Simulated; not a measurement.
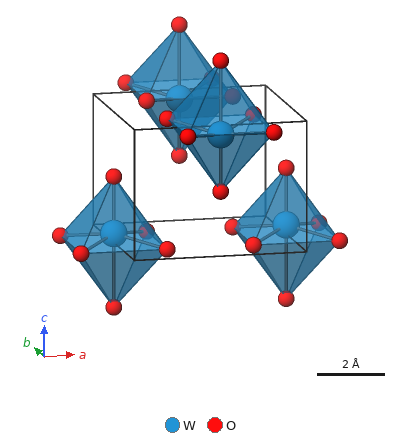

The input geometry (polyhedral view of the cell of the calculation, seen slightly off an axis; polyhedra are completed across the faces of the cell).

Run report: WO$_{3}$, single-point calculation

WO$_{3}$ (P4/nmm, 8 atoms in the cell), computed with DFT, PBE, plane waves, PAW, no spin polarisation.

The structure derives from a Materials Project entry.

Input
```yaml
crystal:
  lattice:
    - [5.3409623098, 0.0, 0.0]
    - [0.0, 5.3409623098, 0.0]
    - [0.0, 0.0, 4.0240466424]
  atoms:
    - { symbol: W, position: [0.5, 0.0, 0.9304276422] }
    - { symbol: W, position: [0.0, 0.5, 0.0695723578] }
    - { symbol: O, position: [0.5, 0.0, 0.4955952125] }
    - { symbol: O, position: [0.0, 0.5, 0.5044047875] }
    - { symbol: O, position: [0.25, 0.25, 0.0] }
    - { symbol: O, position: [0.25, 0.75, 0.0] }
    - { symbol: O, position: [0.75, 0.75, 0.0] }
    - { symbol: O, position: [0.75, 0.25, 0.0] }
basis:
  ecutwfc: 420
kpoints:
  mp_grid: { grid: [4, 4, 4] }
  band_path:
    path:
      - [[0.0, 0.0, 0.0], [0.0, 0.5, 0.0], [0.5, 0.5, 0.0], [0.0, 0.0, 0.0], [0.0, 0.0, 0.5], [0.0, 0.5, 0.5], [0.5, 0.5, 0.5], [0.0, 0.0, 0.5]]
      - [[0.0, 0.5, 0.0], [0.0, 0.5, 0.5]]
      - [[0.5, 0.5, 0.0], [0.5, 0.5, 0.5]]
    npoints: 14
hamiltonian:
  xc: pbe
scf:
  occupations: { method: fixed }
  n_extra_bands: 20
output:
  forces: true
  stress: true
  eigenvalues: true
  populations: true
  dos: { projected: true, de: 0.02, nscf_kmesh: { grid: [6, 6, 6] } }
  bader: true
  write_density: true
  write_potential: true
  elf: true
  volumetric_format: npy
```

Machine: 1 thread of Arm Neoverse N1, 60 GiB of memory available, shared host.

Launch command:
```bash
dft run input.yaml --threads 1 --pin off --max-ram 2560MiB --backend cpu --events-out ev --progress --plain --runs-dir out
```

Log
```
scf.n_extra_bands = 20 over 32 filled bands (N_el = 64.0): the run solves 52 bands
Engine: dft, aarch64-unknown-linux-gnu
Pseudopotentials: kind: paw
Pseudopotential: W, paw, valence charge 14, recommended cutoff 420 eV (normal), W.paw
Pseudopotential: O, paw, valence charge 6, recommended cutoff 420 eV (normal), O.paw
Functional definition: PBE
  parameter kappa = 0.804
  parameter beta = 0.06672455060314922
  exchange = pbe_x(kappa = kappa, mu = beta*pi^2/3)
  correlation = pbe_c(beta = beta)
Crystal: 8 atoms, lattice volume = 114.789 Å³
Basis set: ecut = 420 eV, 2197 PW (Γ), exchange–correlation on 72×72×54 points (8 copies of the dense FFT grid, shifted against one another)
Bands: 52, of which v1, the nominal top of the filled ones, is band 32 counted from 1 (31 counted from 0)
Symmetry: 16 space group operations
Space group: P4/nmm (ITA 129), of the structure as read, at distance tolerance 4.9e-5 Å
k-points: 18 of 64
Non-local potential: W, projectors of the file, l = 0: 3, l = 1: 2, l = 2: 2, l = 3: 1
Non-local potential: O, projectors of the file, l = 0: 2, l = 1: 2, l = 2: 1
PAW form: soft (Blöchl's): semilocal exchange-correlation on the pseudo side does not see the compensation charge
PAW one-centre angular grid: W, 590 points (default); XC on 64 Gauss nodes
PAW one-centre angular grid: O, 110 points (default); XC on 64 Gauss nodes
Initial density: superposition of atomic densities (neutral atoms: chi_scale 0, normalization atom), corrected by the library's trained network
Initial wavefunctions: pseudopotential atomic-orbital guess
Functional: x = pbe(κ = 0.804, μ = 0.2195149727645171), c = pbe(β = 0.06672455060314922)
SCF iter   1: F=—  HF=-24176.759201 eV  |F-HF|=—  |Δ(HF+E_count)|=         —  Δρ=2.89e-3  dr2=6.44e-3  ethr=1.77e-3  ⟨swp⟩=4.9  Hψ=3293  notcnv=0  defer=312
preconditioner: auto → Resta (q_TF=auto, 2.475 Å⁻¹)  ε∞=3.2  [insulator: Δε(μ)=0.616 eV  Ē_g=16.011 eV  n_scr=30 (ndim 8)  ℏωp=24.0 eV  f_vac=0.205  ε∞_Penn≈3.2]
SCF iter   2: F=—  HF=-24176.759565 eV  |F-HF|=—  |Δ(HF+E_count)|=   3.65e-4  Δρ=1.82e-3  dr2=1.98e-3  ethr=1.01e-5  ⟨swp⟩=2.1  Hψ=1595  notcnv=0  defer=321
SCF iter   3: F=—  HF=-24176.759694 eV  |F-HF|=—  |Δ(HF+E_count)|=   1.29e-4  Δρ=8.39e-4  dr2=7.13e-4  ethr=3.09e-6  ⟨swp⟩=2.0  Hψ=1103  notcnv=0  defer=320
SCF iter   4: F=—  HF=-24176.759734 eV  |F-HF|=—  |Δ(HF+E_count)|=   4.05e-5  Δρ=1.31e-4  dr2=1.26e-5  ethr=1.11e-6  ⟨swp⟩=2.3  Hψ=1100  notcnv=0  defer=300
SCF iter   5: F=—  HF=-24176.759037 eV  |F-HF|=—  |Δ(HF+E_count)|=   6.97e-4  Δρ=6.89e-5  dr2=4.97e-6  ethr=1.96e-8  ⟨swp⟩=2.0  Hψ=1196  notcnv=0  defer=240
SCF iter   6: F=—  HF=-24176.759038 eV  |F-HF|=—  |Δ(HF+E_count)|=   3.17e-7  Δρ=3.34e-5  dr2=1.03e-6  ethr=7.77e-9  ⟨swp⟩=2.0  Hψ=1107  notcnv=0  defer=240
SCF iter   7: F=-24176.759038 eV  HF=-24176.759038 eV  |F-HF|=3.25e-8  |Δ(HF+E_count)|=   5.64e-8  Δρ=7.53e-6  dr2=7.51e-8  ethr=1.56e-10  ⟨swp⟩=15.2  Hψ=8021  notcnv=0
SCF 1 converged in 7 iterations: F = -24176.759038 eV  dr2 = 7.51e-8
  greatest PAW one-centre occupation: 1.000 electrons in one spin orbital (limit 2), on the W atom at site 1 (counted from 0), in its partial waves of l = 0
```

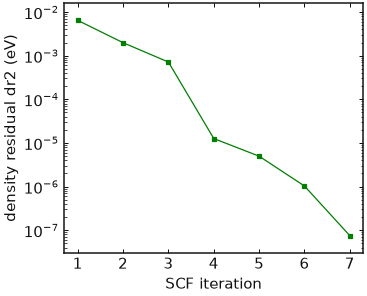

Convergence of the self-consistent field: density residual dr2 against the SCF iteration. The residual falls at every step.

```
NSCF: frozen V_eff on 129 k-points
NSCF: frozen V_eff on 40 k-points
SCF converged after 7 iterations
Free energy (F): -24176.759038 eV
Harris-Foulkes:  -24176.759038 eV  (|F-HF|=3.25e-8)
Internal energy: -24176.759038 eV  (E = F + TS)
E sigma→0 (E₀):  -24176.759038 eV
Fermi energy:    5.718645 eV
--- Per-component energies (eV) ---
  E_band       = -727.673056
  E_kinetic    = 1936.873401
  E_local      = -5538.419251  (includes V_loc(G=0)·N_el)
  E_nonlocal   = 283.271941
  E_hartree    = 2041.900722
  E_xc         = -969.408309
  E_vxc        = -1032.370536  (∫ρ·V_xc dr)
  E_paw        = -18071.041261  (= ΣΔE_a)
  E_vpaw       = -460.837302  (= ΣTr[D̂ρ^β])
  E_aug_tail   = 0.014604  (compensation charges beyond the density's cutoff)
  E_ewald      = -3859.950884
  E_smearing   = -0.000000  (= −TS)
  E_closure    = 0.000000  (closes the sum)
  Σ components = -24176.759038   (vs F -24176.759038, Δ=0.00e0)
--- Forces (eV/Å), atoms counted from 1 ---
  atom   1  W      0.00000000     0.00000000     0.00027598
  atom   2  W      0.00000000     0.00000000    -0.00027598
  atom   3  O      0.00000000     0.00000000    -0.00005687
  atom   4  O      0.00000000     0.00000000     0.00005687
  atom   5  O      0.00000000     0.00000000    -0.00000000
  atom   6  O      0.00000000    -0.00000000     0.00000000
  atom   7  O      0.00000000     0.00000000     0.00000000
  atom   8  O      0.00000000    -0.00000000    -0.00000000
  max |Σ_I F_I| component: 6.78e-21 eV/Å
--- Stress (GPa, compression-positive) ---
       -0.007689       0.000000       0.000000
        0.000000      -0.007689       0.000000
        0.000000       0.000000       0.007985
  P = ⅓ Tr σ = -0.0025 GPa (-0.025 kbar)
--- Band table (eV; the first three rows and the last of 18) ---
  k-point 0: bands = ["-69.0742", "-69.0738", "-33.4158", "-33.4123", "-33.3451", "-33.3451", "-33.2789", "-33.2789", "-12.6743", "-11.8954", "-11.8760", "-11.7142", "-10.7876", "-10.7876", "-1.3282", "-1.0612", "0.2261", "1.6383", "1.6383", "2.4688", "2.8275", "2.8275", "2.9409", "2.9409", "3.0695", "4.0721", "4.1335", "4.1335", "4.5179", "4.5991", "4.5991", "5.7133", "6.3271", "7.4132", "7.4132", "10.2938", "10.6428", "10.6428", "10.9732", "11.0140", "12.0552", "12.0661", "16.2217", "17.6788", "17.7863", "17.7863", "19.1269", "19.6093", "19.7191", "19.7542", "19.9416", "22.3312"]
  k-point 1: bands = ["-69.0742", "-69.0738", "-33.4333", "-33.4294", "-33.3442", "-33.3442", "-33.2782", "-33.2782", "-12.5468", "-11.8892", "-11.4717", "-11.4284", "-10.7806", "-10.7806", "-1.3284", "-1.0586", "0.2609", "0.7573", "0.8506", "0.8506", "1.1756", "2.6271", "2.6271", "2.9691", "2.9691", "3.7117", "4.4222", "4.5658", "4.5658", "4.7644", "4.7644", "5.7154", "6.3311", "8.4509", "8.4509", "10.8416", "10.8416", "10.9686", "11.0139", "12.0851", "13.2185", "14.3786", "15.4520", "17.6537", "17.6938", "18.2532", "18.2532", "19.9176", "20.2263", "20.4111", "20.5380", "22.0121"]
  k-point 2: bands = ["-69.0741", "-69.0737", "-33.4506", "-33.4464", "-33.3433", "-33.3433", "-33.2775", "-33.2775", "-12.4616", "-11.8830", "-11.0594", "-10.9923", "-10.7735", "-10.7735", "-1.3281", "-1.0671", "-0.5666", "-0.4624", "0.2964", "0.3649", "0.3649", "2.3258", "2.3258", "2.9263", "2.9263", "3.5066", "4.3289", "4.5797", "4.5797", "5.3386", "5.3386", "5.7186", "6.3344", "9.3944", "9.3944", "10.9641", "11.0130", "11.1701", "11.1701", "13.2147", "14.6897", "14.8822", "16.1943", "16.7631", "17.6419", "19.2248", "19.2248", "20.2234", "20.2234", "20.3869", "20.5003", "20.9223"]
  k-point 17: bands = ["-69.0739", "-69.0739", "-33.4484", "-33.4484", "-33.3472", "-33.3472", "-33.2739", "-33.2739", "-12.1494", "-12.1494", "-11.0241", "-11.0241", "-10.8119", "-10.8119", "-1.2090", "-1.2090", "-0.5239", "-0.5239", "0.3131", "0.3131", "2.2272", "2.2272", "2.3637", "2.3637", "3.2899", "3.2899", "3.7587", "3.7587", "3.9552", "3.9552", "5.3105", "5.3105", "9.4222", "9.4222", "9.6672", "9.6672", "11.1629", "11.1629", "12.2505", "12.2505", "16.0738", "16.0738", "16.5008", "16.5008", "17.7863", "17.7863", "17.9891", "17.9891", "20.2332", "20.2332", "20.6241", "20.6241"]
--- Löwdin populations: 8 sites ---
  site symbol       q [e]
     0      W     12.1083
     1      W     12.1083
     2      O      6.5192
     3      O      6.5192
     4      O      6.6079
     5      O      6.6079
     6      O      6.6079
     7      O      6.6079
  spilling = 0.004897 (of n_electrons = 64.000000)
--- Bader charges: 8 sites ---
  site symbol  charge [e]  shift [e]
     0      W      3.0596     0.0076
     1      W      3.0596     0.0076
     2      O     -0.9510     0.0032
     3      O     -0.9510     0.0032
     4      O     -1.0543     0.0022
     5      O     -1.0543     0.0022
     6      O     -1.0543     0.0022
     7      O     -1.0543     0.0022
  estimated error of the sums over rays = 2.9e-4 e
```

File bader_charges.tsv
```
# site	symbol	x_ang	y_ang	z_ang	partial_charge_e	electrons	volume_ang3	relative_density_drop	shared_charge_e	partial_wave_shift_e
# quadrature_error_electrons = 2.9e-4
0	W	2.6705	0.0000	3.7441	3.05959	70.94041	9.47	-	3.05959	0.00758
1	W	0.0000	2.6705	0.2800	3.05957	70.94043	9.47	-	3.05957	0.00758
2	O	2.6705	0.0000	1.9943	-0.95096	8.95096	15.80	-	-0.95096	0.00316
3	O	0.0000	2.6705	2.0297	-0.95096	8.95096	15.80	-	-0.95096	0.00316
4	O	1.3352	1.3352	0.0000	-1.05431	9.05431	14.87	-	-1.05431	0.00221
5	O	1.3352	4.0057	0.0000	-1.05431	9.05431	14.87	-	-1.05431	0.00221
6	O	4.0057	4.0057	0.0000	-1.05431	9.05431	14.87	-	-1.05431	0.00221
7	O	4.0057	1.3352	0.0000	-1.05431	9.05431	14.87	-	-1.05431	0.00221
```

Key numbers

```csv
quantity,value
outcome,converged
space group (tolerance 0.01 Å),P4/nmm (129)
electrons treated,64
free energy,−24176.7590 eV
Fermi energy,5.719 eV
gap on the k-point mesh,0.61 eV
gap on the band path,0.61 eV
pressure,0.00 GPa
largest force (length of the vector),under 0.001 eV/Å
wall time,3.1 min
peak memory,0.58 GiB
```

Remarks

These settings are looser than, or depart from, a standard set-up, so the numbers are not reference values for this system. Spin–orbit coupling is left out, which matters for W.
